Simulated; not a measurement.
# Zn_i (6-fold void) (+2) in a 72-atom cell of ZnO (P6_3mc)

How does the lattice of ZnO (P6_3mc) respond to Zn_i (6-fold void) at charge +2, and which states lie at the filling edge? The model is a cell of 72 host atoms with 1 Zn put in.

Program: an electronic-structure code. Level of theory: plane-wave PAW DFT, r2SCAN and PBEsol; relaxation and single points of a defect supercell at fixed charge in a uniform background. Results are calculated unless marked as measured.

## (1) The starting structure

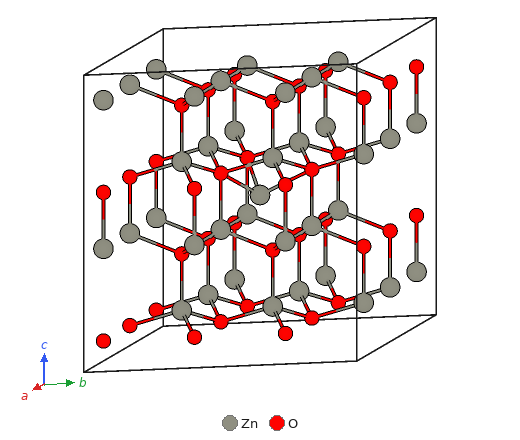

The cell as given, slightly off an axis (zinc grey, oxygen red). Bonds to atoms that aren't drawn are left out.

The cell holds 73 atoms: 37 Zn and 36 O. Cell: a = 9.705 Å, b = 9.705 Å, c = 10.424 Å, α = 90.0°, β = 90.0°, γ = 120.0°. It derives from ZnO (space group P6_3mc). Nearest the centre at fractional (0.667, 0.667, 0.095): Zn73 at 0.00 Å, O68 at 2.11 Å, O60 at 2.11 Å, Zn66 at 2.11 Å, O36 at 2.11 Å, Zn58 at 2.11 Å, Zn34 at 2.11 Å, Zn65 at 2.47 Å. The cell carries charge +2.

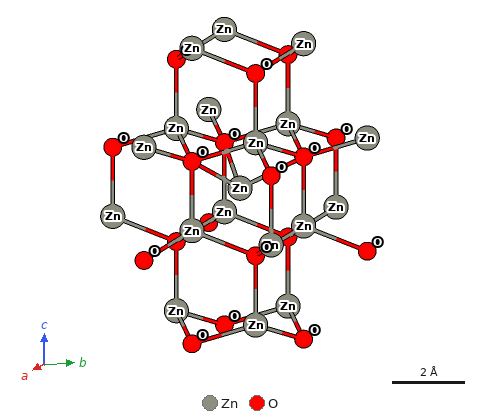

The atoms within 5 Å of the centre.

The host's dielectric constants go in as inputs: (5.30, 5.30, 5.34) for the electrons alone, (10.07, 10.07, 10.93) with the ions, from a response run on this crystal (DFPT, PBEsol) at that run's own cell.

The cell's shortest repeat is 9.7 Å.

## (2) Relaxation, r2SCAN

Each atom starts 0.05 Å or so off its site in a random direction: a symmetric start keeps its symmetry, and would miss off-centre moves and Jahn–Teller distortions. Forces are taken at one point at (¼, ¼, ¼). The cell holds 2 electrons fewer than the neutral one, with a uniform background that keeps it neutral on the whole.

The input, qp2.relax/input.yaml:

```yaml
crystal:
  lattice:
    - [9.70468648, 0.0, 0.0]
    - [-4.85234324, 8.40450503, 0.0]
    - [0.0, 0.0, 10.424417]
  atoms:
    - { symbol: Zn, position: [0.22222222, 0.11111111, 0.25020876] }
    - { symbol: Zn, position: [0.11111111, 0.22222222, 0.00020876] }
    - { symbol: O, position: [0.22222222, 0.11111111, 0.43994624] }
    - { symbol: O, position: [0.11111111, 0.22222222, 0.18994624] }
    - { symbol: Zn, position: [0.22222222, 0.11111111, 0.75020876] }
    - { symbol: Zn, position: [0.11111111, 0.22222222, 0.50020876] }
    - { symbol: O, position: [0.22222222, 0.11111111, 0.93994624] }
    - { symbol: O, position: [0.11111111, 0.22222222, 0.68994624] }
    - { symbol: Zn, position: [0.22222222, 0.44444444, 0.25020876] }
    - { symbol: Zn, position: [0.11111111, 0.55555556, 0.00020876] }
    - { symbol: O, position: [0.22222222, 0.44444444, 0.43994624] }
    - { symbol: O, position: [0.11111111, 0.55555556, 0.18994624] }
    - { symbol: Zn, position: [0.22222222, 0.44444444, 0.75020876] }
    - { symbol: Zn, position: [0.11111111, 0.55555556, 0.50020876] }
    - { symbol: O, position: [0.22222222, 0.44444444, 0.93994624] }
    - { symbol: O, position: [0.11111111, 0.55555556, 0.68994624] }
    - { symbol: Zn, position: [0.22222222, 0.77777778, 0.25020876] }
    - { symbol: Zn, position: [0.11111111, 0.88888889, 0.00020876] }
    - { symbol: O, position: [0.22222222, 0.77777778, 0.43994624] }
    - { symbol: O, position: [0.11111111, 0.88888889, 0.18994624] }
    - { symbol: Zn, position: [0.22222222, 0.77777778, 0.75020876] }
    - { symbol: Zn, position: [0.11111111, 0.88888889, 0.50020876] }
    - { symbol: O, position: [0.22222222, 0.77777778, 0.93994624] }
    - { symbol: O, position: [0.11111111, 0.88888889, 0.68994624] }
    - { symbol: Zn, position: [0.55555556, 0.11111111, 0.25020876] }
    - { symbol: Zn, position: [0.44444444, 0.22222222, 0.00020876] }
    - { symbol: O, position: [0.55555556, 0.11111111, 0.43994624] }
    - { symbol: O, position: [0.44444444, 0.22222222, 0.18994624] }
    - { symbol: Zn, position: [0.55555556, 0.11111111, 0.75020876] }
    - { symbol: Zn, position: [0.44444444, 0.22222222, 0.50020876] }
    - { symbol: O, position: [0.55555556, 0.11111111, 0.93994624] }
    - { symbol: O, position: [0.44444444, 0.22222222, 0.68994624] }
    - { symbol: Zn, position: [0.55555556, 0.44444444, 0.25020876] }
    - { symbol: Zn, position: [0.44444444, 0.55555556, 0.00020876] }
    - { symbol: O, position: [0.55555556, 0.44444444, 0.43994624] }
    - { symbol: O, position: [0.44444444, 0.55555556, 0.18994624] }
    - { symbol: Zn, position: [0.55555556, 0.44444444, 0.75020876] }
    - { symbol: Zn, position: [0.44444444, 0.55555556, 0.50020876] }
    - { symbol: O, position: [0.55555556, 0.44444444, 0.93994624] }
    - { symbol: O, position: [0.44444444, 0.55555556, 0.68994624] }
    - { symbol: Zn, position: [0.55555556, 0.77777778, 0.25020876] }
    - { symbol: Zn, position: [0.44444444, 0.88888889, 0.00020876] }
    - { symbol: O, position: [0.55555556, 0.77777778, 0.43994624] }
    - { symbol: O, position: [0.44444444, 0.88888889, 0.18994624] }
    - { symbol: Zn, position: [0.55555556, 0.77777778, 0.75020876] }
    - { symbol: Zn, position: [0.44444444, 0.88888889, 0.50020876] }
    - { symbol: O, position: [0.55555556, 0.77777778, 0.93994624] }
    - { symbol: O, position: [0.44444444, 0.88888889, 0.68994624] }
    - { symbol: Zn, position: [0.88888889, 0.11111111, 0.25020876] }
    - { symbol: Zn, position: [0.77777778, 0.22222222, 0.00020876] }
    - { symbol: O, position: [0.88888889, 0.11111111, 0.43994624] }
    - { symbol: O, position: [0.77777778, 0.22222222, 0.18994624] }
    - { symbol: Zn, position: [0.88888889, 0.11111111, 0.75020876] }
    - { symbol: Zn, position: [0.77777778, 0.22222222, 0.50020876] }
    - { symbol: O, position: [0.88888889, 0.11111111, 0.93994624] }
    - { symbol: O, position: [0.77777778, 0.22222222, 0.68994624] }
    - { symbol: Zn, position: [0.88888889, 0.44444444, 0.25020876] }
    - { symbol: Zn, position: [0.77777778, 0.55555556, 0.00020876] }
    - { symbol: O, position: [0.88888889, 0.44444444, 0.43994624] }
    - { symbol: O, position: [0.77777778, 0.55555556, 0.18994624] }
    - { symbol: Zn, position: [0.88888889, 0.44444444, 0.75020876] }
    - { symbol: Zn, position: [0.77777778, 0.55555556, 0.50020876] }
    - { symbol: O, position: [0.88888889, 0.44444444, 0.93994624] }
    - { symbol: O, position: [0.77777778, 0.55555556, 0.68994624] }
    - { symbol: Zn, position: [0.88888889, 0.77777778, 0.25020876] }
    - { symbol: Zn, position: [0.77777778, 0.88888889, 0.00020876] }
    - { symbol: O, position: [0.88888889, 0.77777778, 0.43994624] }
    - { symbol: O, position: [0.77777778, 0.88888889, 0.18994624] }
    - { symbol: Zn, position: [0.88888889, 0.77777778, 0.75020876] }
    - { symbol: Zn, position: [0.77777778, 0.88888889, 0.50020876] }
    - { symbol: O, position: [0.88888889, 0.77777778, 0.93994624] }
    - { symbol: O, position: [0.77777778, 0.88888889, 0.68994624] }
    - { symbol: Zn, position: [0.666667, 0.666667, 0.095078] }
  host:
    repeats: [3, 3, 2]
    atoms:
      - { symbol: Zn, position: [0.66666667, 0.33333333, 0.50041752] }
      - { symbol: Zn, position: [0.33333333, 0.66666667, 0.00041752] }
      - { symbol: O, position: [0.66666667, 0.33333333, 0.87989248] }
      - { symbol: O, position: [0.33333333, 0.66666667, 0.37989248] }
total_charge: 2
basis:
  ecutwfc: 500
  xc_grid: 2
hamiltonian:
  xc: r2scan
  pseudopotentials: { kind: paw, paw: { folder: soft_1 } }
kpoints:
  mp_grid: { grid: [1, 1, 1], shift: [0.25, 0.25, 0.25] }
scf:
  occupations: { method: fixed }
  max_iter: 60
output:
  forces: true
  charged_corrections:
    epsilon: [5.3, 5.3, 5.34]
    static_epsilon: [10.07, 10.07, 10.93]
    defect_position: [0.666667, 0.666667, 0.095078]
relax:
  f_tol: 0.02
  max_steps: 80
  random_displacement: { amplitude: 0.05, seed: 2138 }
checkpoint:
  write: "../qp2.relax.run"
  compress: false
  write_wavefunctions: true
  write_every: 100000
```

Run with:

```sh
> dft run input.yaml --threads 4 --pin off --max-ram 15073MiB --backend cpu --events-out ev --progress --plain --runs-dir out
```

Numbers of over 12 decimals in the logs are rounded to 6 here.

The program printed:

```text
[... repeated set-up lines and file paths are left out, and long positions are rounded to six places ...]
Engine: dft, aarch64-unknown-linux-gnu
Pseudopotentials: kind: paw
Pseudopotential: Zn, paw, valence charge 12, recommended cutoff 500 eV (meta_gga), soft_1/Zn.paw
Pseudopotential: O, paw, valence charge 6, recommended cutoff 500 eV (meta_gga), soft_1/O.paw
Functional definition: r2SCAN
  parameter k0 = 0.174
  parameter k1 = 0.065
  parameter a1 = 4.9479
  exchange = r2scan_x(k0 = k0, k1 = k1, a1 = a1)
  correlation = r2scan_c
Crystal: 73 atoms, lattice volume = 850.248 Å³
Basis set: ecut = 500 eV, 21561 PW (Γ), exchange–correlation on 144×144×160 points (8 copies of the dense FFT grid, shifted against one another)
Bands: 402, of which v1, the nominal top of the filled ones, is band 329 counted from 1 (328 counted from 0)
Symmetry: 1 space group operations
k-points: 1
Non-local potential: Zn, projectors of the file, l = 0: 2, l = 1: 2, l = 2: 3, l = 3: 1
Non-local potential: O, projectors of the file, l = 0: 2, l = 1: 2, l = 2: 1
PAW form: soft (Blöchl's): semilocal exchange-correlation on the pseudo side does not see the compensation charge
PAW frozen core: Zn, regenerated for the run's functional (the file was generated under x = pbe(κ = 0.804, μ = 0.219515), c = pbe(β = 0.066725))
PAW frozen core: O, regenerated for the run's functional (the file was generated under x = pbe(κ = 0.804, μ = 0.219515), c = pbe(β = 0.066725))
PAW one-centre angular grid: Zn, 590 points (default); XC on 160 Gauss nodes
PAW one-centre angular grid: O, 302 points (default); XC on 160 Gauss nodes
Initial density: superposition of atomic densities (chi_scale 0.1, normalization cell, long waves kept (reshape's long-wave potential 0.38 eV rms))
Initial wavefunctions: pseudopotential atomic-orbital guess
Functional: x = r2scan, c = r2scan; τ floored in thin density (d = 2e-4 eV/Å³)
SCF iter   1: F=—  HF=-143578.990083 eV  |F-HF|=—  |Δ(HF+E_count)|=         —  Δρ=1.37e-1  dr2=8.49e1  dr2_τ=1.49e0  ethr=3.10e-3  ⟨swp⟩=5.0  Hψ=1497  notcnv=0  defer=70
preconditioner: auto → Resta (q_TF=auto, 2.614 Å⁻¹)  ε∞=5.7  [insulator: Δε(μ)=1.696 eV  Ē_g=15.027 eV  n_scr=242 (ndim 8)  ℏωp=32.7 eV  f_vac=0.000  ε∞_Penn≈5.7]
SCF iter   2: F=—  HF=-143555.784167 eV  |F-HF|=—  |Δ(HF+E_count)|=    2.32e1  Δρ=3.21e-2  dr2=7.74e0  dr2_τ=3.68e-1  ethr=3.10e-3  ⟨swp⟩=3.0  Hψ=738  notcnv=0  defer=71
SCF iter   3: F=—  HF=-143554.529288 eV  |F-HF|=—  |Δ(HF+E_count)|=    1.25e0  Δρ=2.25e-2  dr2=3.60e0  dr2_τ=7.07e-2  ethr=1.18e-3  ⟨swp⟩=2.0  Hψ=734  notcnv=0  defer=71
SCF iter   4: F=—  HF=-143554.564838 eV  |F-HF|=—  |Δ(HF+E_count)|=   3.55e-2  Δρ=9.31e-3  dr2=3.47e-1  dr2_τ=1.33e-2  ethr=5.47e-4  ⟨swp⟩=3.0  Hψ=629  notcnv=0  defer=71
SCF iter   5: F=—  HF=-143554.850978 eV  |F-HF|=—  |Δ(HF+E_count)|=   2.86e-1  Δρ=4.36e-3  dr2=1.37e-1  dr2_τ=7.12e-3  ethr=5.28e-5  ⟨swp⟩=3.0  Hψ=736  notcnv=0  defer=71
SCF iter   6: F=—  HF=-143554.807016 eV  |F-HF|=—  |Δ(HF+E_count)|=   4.40e-2  Δρ=1.84e-3  dr2=1.60e-2  dr2_τ=1.51e-4  ethr=2.08e-5  ⟨swp⟩=3.0  Hψ=665  notcnv=0  defer=71
SCF iter   7: F=—  HF=-143554.811058 eV  |F-HF|=—  |Δ(HF+E_count)|=   4.04e-3  Δρ=8.14e-4  dr2=3.38e-3  dr2_τ=2.69e-4  ethr=2.43e-6  ⟨swp⟩=2.0  Hψ=664  notcnv=0  defer=71
SCF iter   8: F=—  HF=-143554.810949 eV  |F-HF|=—  |Δ(HF+E_count)|=   1.09e-4  Δρ=3.55e-4  dr2=5.90e-4  dr2_τ=1.24e-5  ethr=5.14e-7  ⟨swp⟩=2.0  Hψ=663  notcnv=0  defer=71
SCF iter   9: F=—  HF=-143554.810935 eV  |F-HF|=—  |Δ(HF+E_count)|=   1.44e-5  Δρ=5.83e-5  dr2=2.50e-5  dr2_τ=1.18e-6  ethr=8.97e-8  ⟨swp⟩=2.0  Hψ=661  notcnv=0  defer=71
SCF iter  10: F=—  HF=-143554.810940 eV  |F-HF|=—  |Δ(HF+E_count)|=   5.41e-6  Δρ=5.03e-5  dr2=1.32e-5  dr2_τ=9.55e-7  ethr=1.52e-9  ⟨swp⟩=4.0  Hψ=1357  notcnv=0
SCF iter  11: F=-143554.810933 eV  HF=-143554.810935 eV  |F-HF|=2.27e-6  |Δ(HF+E_count)|=   4.71e-6  Δρ=2.38e-5  dr2=2.30e-6  dr2_τ=1.15e-7  ethr=1.52e-9  ⟨swp⟩=4.0  Hψ=1357  notcnv=0
SCF 1 converged in 11 iterations: F = -143554.810933 eV  dr2 = 2.30e-6
  greatest PAW one-centre occupation: 0.991 electrons in one spin orbital (limit 2), on the Zn atom at site 72 (counted from 0), in its partial waves of l = 2
relax step   1: F+E_penalty+E_count = -143554.81093297 eV  Δ(F+E_penalty+E_count) = +0.000e0 eV  max|allowed force component| = 4.316e0 eV/Å  Δτ_max = 0.0000 Å  (11 SCF iters, dr2 threshold 1.00e-5 eV, accepted)
[... the SCF cycles and remarks between the steps are left out from here to the last step ...]
relax step   2: F+E_penalty+E_count = -143557.36598383 eV  Δ(F+E_penalty+E_count) = -2.555e0 eV  max|allowed force component| = 2.267e0 eV/Å  Δτ_max = 0.1245 Å  (7 SCF iters, dr2 threshold 1.00e-4 eV, accepted)
relax step   3: F+E_penalty+E_count = -143558.86487127 eV  Δ(F+E_penalty+E_count) = -1.499e0 eV  max|allowed force component| = 3.750e-1 eV/Å  Δτ_max = 0.2000 Å  (7 SCF iters, dr2 threshold 1.00e-4 eV, accepted)
relax step   4: F+E_penalty+E_count = -143558.91736916 eV  Δ(F+E_penalty+E_count) = -5.250e-2 eV  max|allowed force component| = 3.155e-1 eV/Å  Δτ_max = 0.2000 Å  (8 SCF iters, dr2 threshold 8.79e-6 eV, accepted)
relax step   5: F+E_penalty+E_count = -143558.93034201 eV  Δ(F+E_penalty+E_count) = -1.297e-2 eV  max|allowed force component| = 1.021e-2 eV/Å  Δτ_max = 0.0737 Å  (6 SCF iters, dr2 threshold 6.22e-6 eV, accepted)
iter 1 solved again at ethr=8.40e-10 eV; its pass at ethr=3.10e-3 eV (dr2=5.53e-6 eV) is discarded
SCF iter   1: F=—  HF=-143558.930346 eV  |F-HF|=—  |Δ(HF+E_count)|=         —  Δρ=2.46e-5  dr2=5.53e-6  dr2_τ=2.70e-7  ethr=8.40e-10  ⟨swp⟩=1.0  Hψ=1018  notcnv=0  defer=67
SCF iter   2: F=—  HF=-143558.930345 eV  |F-HF|=—  |Δ(HF+E_count)|=   8.34e-7  Δρ=1.03e-5  dr2=1.75e-6  dr2_τ=5.99e-8  ethr=8.40e-10  ⟨swp⟩=2.0  Hψ=663  notcnv=0  defer=67
SCF iter   3: F=—  HF=-143558.930345 eV  |F-HF|=—  |Δ(HF+E_count)|=   3.06e-8  Δρ=7.03e-6  dr2=8.96e-7  dr2_τ=1.13e-8  ethr=2.67e-10  ⟨swp⟩=2.0  Hψ=450  notcnv=0  defer=67
SCF iter   4: F=-143558.930345 eV  HF=-143558.930345 eV  |F-HF|=8.94e-8  |Δ(HF+E_count)|=   8.59e-9  Δρ=3.66e-6  dr2=9.13e-8  dr2_τ=8.09e-9  ethr=1.52e-11  ⟨swp⟩=3.0  Hψ=1405  notcnv=0
SCF 6 converged in 4 iterations: F = -143558.930345 eV  dr2 = 9.13e-8
relax step   6: F+E_penalty+E_count = -143558.93034508 eV  Δ(F+E_penalty+E_count) = -3.069e-6 eV  max|allowed force component| = 1.023e-2 eV/Å  Δτ_max = 0.0000 Å  (4 SCF iters, accepted)
NSCF: frozen V_eff on 1 k-points
the band table was solved once a step of the walk had ended and its energy, with any forces and stress, was formed, with the checks that follow a solve (1526 applications of the Hamiltonian). They found nothing against the state; [...]
iter 1 solved again at ethr=1.39e-11 eV; its pass at ethr=3.10e-3 eV (dr2=9.15e-8 eV) is discarded
SCF iter   1: F=—  HF=-143558.930345 eV  |F-HF|=—  |Δ(HF+E_count)|=         —  Δρ=3.65e-6  dr2=9.11e-8  dr2_τ=8.08e-9  ethr=1.39e-11  ⟨swp⟩=1.0  Hψ=1118  notcnv=0
SCF iter   2: F=-143558.930345 eV  HF=-143558.930345 eV  |F-HF|=5.44e-9  |Δ(HF+E_count)|=   2.29e-8  Δρ=9.34e-7  dr2=1.13e-8  dr2_τ=1.21e-9  ethr=1.38e-11  ⟨swp⟩=4.0  Hψ=1271  notcnv=0
SCF 7 converged in 2 iterations: F = -143558.930345 eV  dr2 = 1.13e-8
NSCF: frozen V_eff on 1 k-points
the band table was solved once a step of the walk had ended and its energy, with any forces and stress, was formed, with the checks that follow a solve (1123 applications of the Hamiltonian). They found nothing against the state; [...]
SCF converged after 2 iterations
Free energy (F): -143558.930345 eV
Harris-Foulkes:  -143558.930345 eV  (|F-HF|=5.44e-9)
Internal energy: -143558.930345 eV  (E = F + TS)
E sigma→0 (E₀):  -143558.930345 eV
Fermi energy:    6.991476 eV
--- Per-component energies (eV) ---
  E_band       = 1007.961939
  E_kinetic    = 11467.919268
  E_local      = -81557.061924  (includes V_loc(G=0)·N_el)
  E_nonlocal   = 32627.343268
  E_hartree    = 30774.204582
  E_xc         = -5100.192672
  E_vxc        = -5515.468229  (∫ρ·V_xc dr)
  E_paw        = -76912.977706  (= ΣΔE_a)
  E_vpaw       = -17887.012887  (= ΣTr[D̂ρ^β])
  E_aug_tail   = 0.011851  (compensation charges beyond the density's cutoff)
  E_vtau       = 323.825481  (kinetic-family band-sum trace: ∫τ·v_τ [+ j·A + Jᵃ·Aᵃ] dr)
  E_ewald      = -54850.270308
  E_core_change = -7.906705  (= ΣΔE_core)
  E_smearing   = -0.000000  (= −TS)
  E_closure    = 0.000000  (closes the sum)
  E_deformation_potential = 28.810598  (in the stress; not in F)
  Σ components = -143558.930345   (vs F -143558.930345, Δ=0.00e0)
--- Forces (eV/Å), atoms counted from 1 ---
  atom   1  Zn    -0.00122463     0.00109869     0.00259072
  atom   2  Zn    -0.00528255     0.00479765    -0.00113443
  [... 30 atoms left out ...]
  atom  33  Zn     0.00175884    -0.00046424     0.00246993
  atom  34  Zn    -0.00031408     0.00265377     0.00764551
  [... 1 atom left out ...]
  atom  36  O      0.00055615     0.00238703    -0.00844512
  [... 4 atoms left out ...]
  atom  41  Zn     0.00153787    -0.00245122     0.00060998
  [... 16 atoms left out ...]
  atom  58  Zn    -0.00384423     0.00312617     0.00785364
  [... 1 atom left out ...]
  atom  60  O     -0.00280480     0.00152931    -0.00958894
  [... 4 atoms left out ...]
  atom  65  Zn     0.00102973    -0.00062445     0.00296617
  atom  66  Zn    -0.00185844    -0.00055486     0.00857682
  [... 1 atom left out ...]
  atom  68  O     -0.00052892    -0.00085736    -0.00905311
  [... 4 atoms left out ...]
  atom  73  Zn     0.00010499    -0.00058612    -0.00474611
  max |Σ_I F_I| component: 9.51e-3 eV/Å
--- Charged-cell corrections in eV (Makov–Payne, q = +2.000 e, ε = [10.070, 10.070, 10.930]) ---
  F (periodic)     = -143558.930345  (uncorrected; the corrections below are reported, never added to it)
  E_corr1          = +0.837245  (monopole, q²α_M/2ε̄L, of the cell on which ε is isotropic)
  F Makov-Payne    = -143558.093100  (F + E_corr1; no measured alignment; for a localised charge, not one spread in a band: unchecked)
  no potential alignment in this run, which stands beside a crystal: run the host's input off dft write-host-input, and read the two finished runs by dft place-levels (neither reads a slab, a wire or a sheet, whose cell leaves a vacuum)
--- Band table (eV) ---
  k-point 0: bands = ["-12.1143", "-11.9368", "-11.8173", "-11.7742", [... 394 left out ...] "17.8479", "17.8937", "17.9677", "18.0420"]
--- Relaxed structure (6 steps of the walk, 6 accepted, 0 SCFs on fresh bases) ---
  F+E_penalty+E_count = -143558.93034508 eV   max|allowed force component| = 1.023e-2 eV/Å
  atoms:
    - { symbol: Zn, position: [0.222204, 0.110087, 0.252144] }
    - { symbol: Zn, position: [0.111644, 0.220647, 0.001770] }
    [... 30 atoms left out ...]
    - { symbol: Zn, position: [0.547251, 0.427202, 0.265760] }
    - { symbol: Zn, position: [0.419025, 0.543825, -0.018933] }
    [... 1 atom left out ...]
    - { symbol: O, position: [0.453879, 0.559969, 0.186692] }
    [... 4 atoms left out ...]
    - { symbol: Zn, position: [0.546955, 0.785522, 0.265342] }
    [... 16 atoms left out ...]
    - { symbol: Zn, position: [0.789598, 0.542389, -0.019944] }
    [... 1 atom left out ...]
    - { symbol: O, position: [0.772866, 0.559379, 0.187087] }
    [... 4 atoms left out ...]
    - { symbol: Zn, position: [0.905132, 0.785019, 0.265800] }
    - { symbol: Zn, position: [0.788482, 0.913371, -0.019030] }
    [... 1 atom left out ...]
    - { symbol: O, position: [0.772482, 0.878611, 0.186702] }
    [... 4 atoms left out ...]
    - { symbol: Zn, position: [0.666882, 0.665695, 0.100447] }
```

The job ended after 3.2 min (4 threads of Arm Neoverse V2, shared host; peak memory 2.8 GiB; 12 min of CPU time).

[end of part 1 of 2]

[Logs are printed without paths, hosts, clocks, repeated set-up lines and the standing remarks that a program may print on its own settings, such as how far it seeks lower states.]

[Hosts, paths, dates, database ids (printed as entryN), source tags and the programs' standing remarks are cut or masked in the printed files.]

[A defect's name tells the site on which it was built; relaxed atoms can leave that site.]

[For some hosts the program warned that the k-mesh of the response run may be too coarse for force constants and the static dielectric constant; such warnings are not shown here.]
